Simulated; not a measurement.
# Charge state +1 of F_O in MgO (Fm-3m), part 2 of 2

Aim: the structure, spin and electronic states of F_O in MgO (Fm-3m) with charge +1. The model is a cell of 54 host atoms with 1 O taken out and 1 F put in.

Plane-wave PAW DFT, r2SCAN; relaxation and single points of a defect supercell at fixed charge in a uniform background.

So far: Starting point; Relaxing the atoms, r2SCAN.

## 3. Single point on the relaxed structure

Level of this step: plane-wave PAW DFT, r2SCAN; single point of a charged defect supercell on the structure relaxed with r2SCAN; PAW set soft_1.

Defect states can disperse in a cell of this size, so the energy is taken again at a 2×2×2 shifted mesh, on the relaxed structure. This run also reports how far each state near the gap is spread.

The sampling is now a 2×2×2 shifted mesh.

The input, qp1.point/input.yaml:

```yaml
crystal:
  checkpoint: "../qp1.relax.run"
  host: checkpoint
total_charge: 1
basis:
  ecutwfc: 500
  xc_grid: 2
hamiltonian:
  xc: r2scan
  pseudopotentials: { kind: paw, paw: { folder: soft_1 } }
kpoints:
  mp_grid: { grid: [2, 2, 2], shift: [0.5, 0.5, 0.5] }
scf:
  occupations: { method: fermi_dirac, width: 0.01 }
  max_iter: 60
output:
  forces: true
  eigenvalues: true
  charged_corrections:
    epsilon: 3.24
    static_epsilon: 10.37
    defect_position: [0.5, 0.5, 0.5]
  eigenstates: { localisation: true }
  populations: true
  band_densities: [{ bands: [v1, v1] }, { bands: [c1, c1] }]
  write_density: true
  write_potential: true
  volumetric_format: npy
checkpoint:
  read: "../qp1.relax.run"
  write: "../qp1.point.run"
  compress: false
  write_wavefunctions: false
  write_every: 100000
```

The run is started by

```sh
> dft run input.yaml --threads 4 --pin off --max-ram 7536MiB --backend cpu --events-out ev --progress --plain --runs-dir out
```

Numbers of over 12 decimals in the logs are rounded to 6 here.

Output:

```text
[...]
Warning: at least one further symmetry operation maps every atom of the structure, as the run holds it, onto an atom to within 1.23e-5 (fractional), and is not used: to satisfy it, and what else the atoms miss by up to 2.00e-5, twice [...]
crystal.checkpoint: the structure is that of <dir>, a `relax` run, at its step 5: its result, under r2scan at a charge of 1 e; 54 atoms read, 0 with a starting moment; crystal.structure_sha256 for this input is
[...]
Crystal: 54 atoms, lattice volume = 502.776 Å³
Basis set: ecut = 500 eV, 12675 PW (Γ), exchange–correlation on 144×144×144 points (8 copies of the dense FFT grid, shifted against one another)
Bands: 270, of which v1, the nominal top of the filled ones, is band 216 counted from 1 (215 counted from 0)
Symmetry: 1 space group operations
[...]
k-points: 4 of 8 (time reversal used)
[...]
SCF iter   6: F=-67706.168754 eV  HF=-67706.168754 eV  |F-HF|=2.37e-8  |Δ(HF+E_count)|=   2.52e-7  Δρ=4.68e-6  dr2=5.31e-8  dr2_τ=9.13e-9  ethr=2.31e-11  ⟨swp⟩=9.2  Hψ=7256  notcnv=0
SCF 1 converged in 6 iterations: F = -67706.168754 eV  dr2 = 5.31e-8
[...]
SCF converged after 6 iterations
Free energy (F): -67706.168754 eV
[...]
Internal energy: -67706.168754 eV  (E = F + TS)
E sigma→0 (E₀):  -67706.168754 eV
Fermi energy:    10.631866 eV
[...]
--- Forces (eV/Å), atoms counted from 1 ---
  atom   1  Mg    -0.00011670     0.00006621    -0.00009540
  atom   2  O     -0.00099163    -0.00070535    -0.00066752
  [... 7 atoms left out ...]
  atom  10  O     -0.00006056    -0.00497879    -0.00549755
  [... 5 atoms left out ...]
  atom  16  O      0.00083437    -0.00087008     0.00003178
  [... 11 atoms left out ...]
  atom  28  F      0.00011380     0.00049446     0.00019606
  atom  29  Mg     0.00368716     0.00378755     0.01208931
  [... 3 atoms left out ...]
  atom  33  Mg     0.00363383     0.01276095     0.00384992
  atom  34  O      0.00560847    -0.00027206     0.00568076
  atom  35  Mg    -0.01249201    -0.00374587    -0.00410399
  [... 9 atoms left out ...]
  atom  45  Mg     0.01192017     0.00377896     0.00381559
  [... 1 atom left out ...]
  atom  47  Mg    -0.00413703    -0.01193911    -0.00417016
  [... 3 atoms left out ...]
  atom  51  Mg    -0.00415848    -0.00352499    -0.01258144
  [... 3 atoms left out ...]
  max |Σ_I F_I| component: 9.94e-3 eV/Å
--- Charged-cell corrections in eV (Makov–Payne, q = +1.000 e, ε = 3.240 of the electrons, 10.370 with the ions) ---
[...]
E_corr1          = +0.807157  (monopole, q²α_M/2εL)
  F Makov-Payne    = n/a  (the rows are of the electrons' constant alone; dft place-levels tells what screens the charge)
[...]
--- Band table (eV) ---
[...]
[... further k-points left out ...]
--- Löwdin populations: 54 sites ---
  site symbol       q [e]
     0     Mg      8.4277
     1      O      7.4193
  [... 7 atoms left out ...]
     9      O      7.4180
  [... 5 atoms left out ...]
    15      O      7.4180
  [... 11 atoms left out ...]
    27      F      7.7624
    28     Mg      8.4265
  [... 3 atoms left out ...]
    32     Mg      8.4265
    33      O      7.4180
    34     Mg      8.4265
  [... 9 atoms left out ...]
    44     Mg      8.4265
  [... 1 atom left out ...]
    46     Mg      8.4265
  [... 3 atoms left out ...]
    50     Mg      8.4265
  [... 3 atoms left out ...]
  spilling = 0.008407 (of n_electrons = 432.000000)
--- Band densities, each state counted as filled ---
  window                                       electrons  max residual (eV)  cut levels
  bands: [v1, v1]                               2.000000             3.4e-9           1
  bands: [c1, c1]                               2.000000             7.5e-5           0
```

Run time: 59 s. Hardware: 4 threads of Arm Neoverse V1, shared host; peak memory 3.4 GiB; 3.8 min of CPU time.

In the SCF lines HF is the Harris–Foulkes energy and dr2 the Hartree energy of the density residual, in eV; the loop may stop once dr2 is under the threshold and the program's other checks hold. Hψ counts applications of the Hamiltonian.

Under r2SCAN at a 2×2×2 shifted mesh the largest force component on this structure is 0.01 eV/Å.

From eigenstates.tsv, first k-point; energies on the run's zero. The participation number counts the atoms that a state is spread over, of 54; bands count from 0.

| spin | band | energy (eV) | occupation | participation | largest share on | share |
| --- | --- | --- | --- | --- | --- | --- |
| both | 210 | 7.186 | 2.00 | 22.6 | O4 | 0.08 |
| both | 211 | 7.243 | 2.00 | 27.8 | O2 | 0.06 |
| both | 212 | 7.346 | 2.00 | 27.3 | O54 | 0.05 |
| both | 213 | 7.346 | 2.00 | 27.3 | O54 | 0.05 |
| both | 214 | 7.628 | 2.00 | 27.9 | O8 | 0.05 |
| both | 215 | 7.628 | 2.00 | 27.9 | O20 | 0.05 |
| both | 216 | 13.628 | 0.00 | 49.1 | F28 | 0.05 |
| both | 217 | 15.513 | 0.00 | 39.5 | F28 | 0.09 |
| both | 218 | 16.043 | 0.00 | 44.1 | F28 | 0.08 |
| both | 219 | 16.443 | 0.00 | 50.6 | O22 | 0.03 |
| both | 220 | 16.443 | 0.00 | 50.6 | O26 | 0.03 |

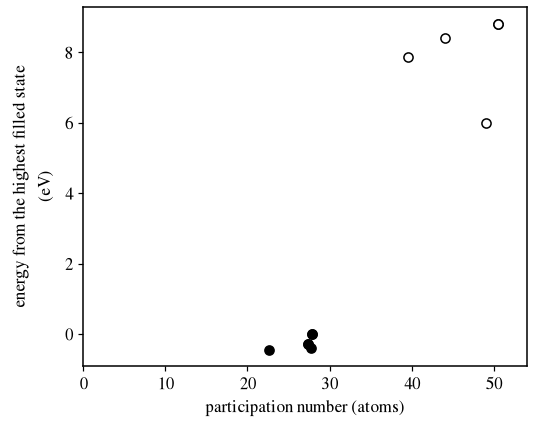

States next to the filling edge at the first k-point: energy against spread. Filled marks are occupied, open marks empty.

Under r2SCAN at the first k-point of a 2×2×2 shifted mesh, the highest filled state is spread over 28 of 54 atoms, and the lowest empty one, 6.00 eV above it, is spread over 49 of 54 atoms.

Löwdin populations of the atoms near the centre, and their excess over far atoms of the same element, which can also hold differences between inequivalent host sites (the log counts sites from 0):

| atom | distance from the centre (Å) | electrons | excess |
| --- | --- | --- | --- |
| F28 | 0.00 | 7.762 | - |
| Mg33 | 2.20 | 8.426 | -0.008 |
| Mg35 | 2.20 | 8.426 | -0.008 |
| Mg51 | 2.20 | 8.426 | -0.008 |
| Mg29 | 2.20 | 8.426 | -0.008 |
| Mg45 | 2.21 | 8.426 | -0.008 |
| Mg47 | 2.21 | 8.426 | -0.008 |
| O16 | 2.94 | 7.418 | -0.004 |

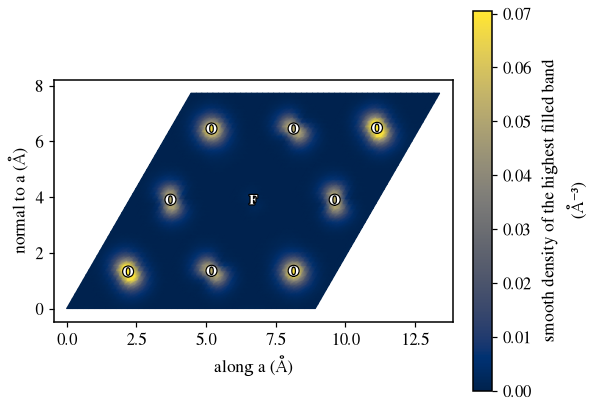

Smooth density of the highest filled band in the ac plane at fractional y = 0.500, through the centre, with atoms of O and F within 0.45 Å of it.

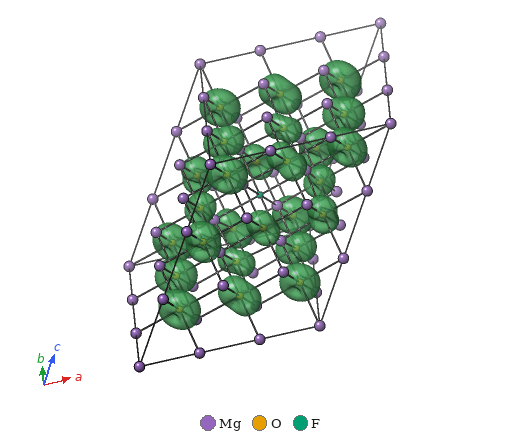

Surface of smooth density of the highest filled band = 0.01 Å⁻³, which holds about 70 % of the integral of its size. Bonds to atoms that aren't drawn are left out.

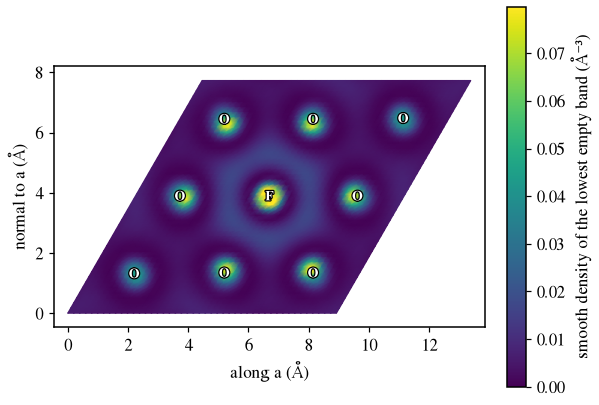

Smooth density of the lowest empty band in the ac plane at fractional y = 0.500, through the centre, with atoms of O and F within 0.45 Å of it.

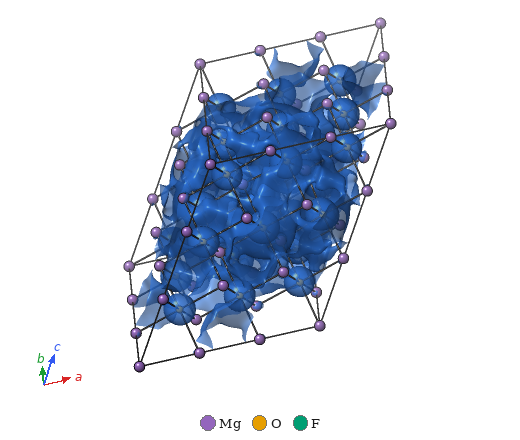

Surface of smooth density of the lowest empty band = 0.0033 Å⁻³, which holds about 70 % of the integral of its size. Bonds to atoms that aren't drawn are left out.

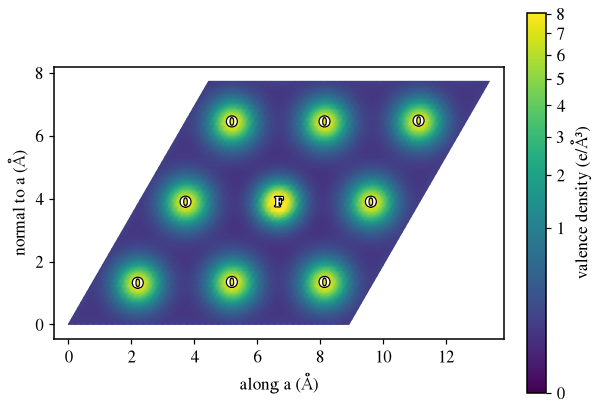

Valence density in the ac plane at fractional y = 0.500, through the centre, with atoms of O and F within 0.45 Å of it. It is the smooth field of the valence electrons, not physical close to the nuclei. The colour scale is stretched toward low values.

From the caveats of place-levels on the r2SCAN run of this state at a 2×2×2 shifted mesh, each cut to its opening words:

- charge +1: it parts from the run at its places by a charge that spreads by about 2.1 Å along one vector (1.3 Å or more is wide), by its potential at epsilon 3.24, taken [...]
- charge +1: its alignment with the host at atomic sites is doubtful: the cell is too small to show whether the defect's potential has decayed: take a larger one

## 4. What came out

```yaml
charge: +1
total_moment: none, the run has no spin polarisation
energy_gained_in_the_first_finished_relaxation_of_this_state_as_set_up: 1.51 eV, from the randomly displaced start
largest_displacement_from_the_ideal_sites: 0.10 Å
neighbours_of_f28: Mg 2.20, Mg 2.20, Mg 2.20, Mg 2.20, Mg 2.20, Mg 2.20 Å
move_of_f28_off_its_site: 0.00 Å
highest_filled_state_at_the_first_k_point: spread over 28 of 54 atoms
lowest_empty_state_at_the_first_k_point: 6.00 eV above it, spread over 49 of 54 atoms
```

In words: At charge +1 the cell relaxes by 1.51 eV from its start (a figure that depends in part on that start) in its first finished relaxation; after the last one (r2SCAN) atoms stand up to 0.10 Å from the ideal sites; at the first k-point the highest filled state is spread over 28 of 54 atoms and the lowest empty one lies 6.00 eV above it. place-levels (r2SCAN) holds charge +1 at 0 μB, and puts (+1/0) at 5.72 eV (with band filling) (no change of the lowest state) above the valence top, with a gap of 5.68 eV. The energy fell by 1.507 eV from the randomly displaced start; against the sites as typed, Mg33 ends farthest off, by 0.10 Å, once the mean shift is taken out. Against a neutral run at the same places, place-levels reads the difference in charge as wide (2.07 Å where it is widest against the cell, wide from 1.26 Å); the carrier so read can be that of either run. Limits: the images are only 8.9 Å apart; r2SCAN makes the gap too small and tends to spread out bound carriers.

[Logs are printed without paths, hosts, clocks, repeated set-up lines and the standing remarks that a program may print on its own settings, such as how far it seeks lower states.]

[Hosts, paths, dates, database ids (printed as entryN), source tags and the programs' standing remarks are cut or masked in the printed files.]

[A defect's name tells the site on which it was built; relaxed atoms can leave that site.]

[For some hosts the program warned that the k-mesh of the response run may be too coarse for force constants and the static dielectric constant; such warnings are not shown here.]
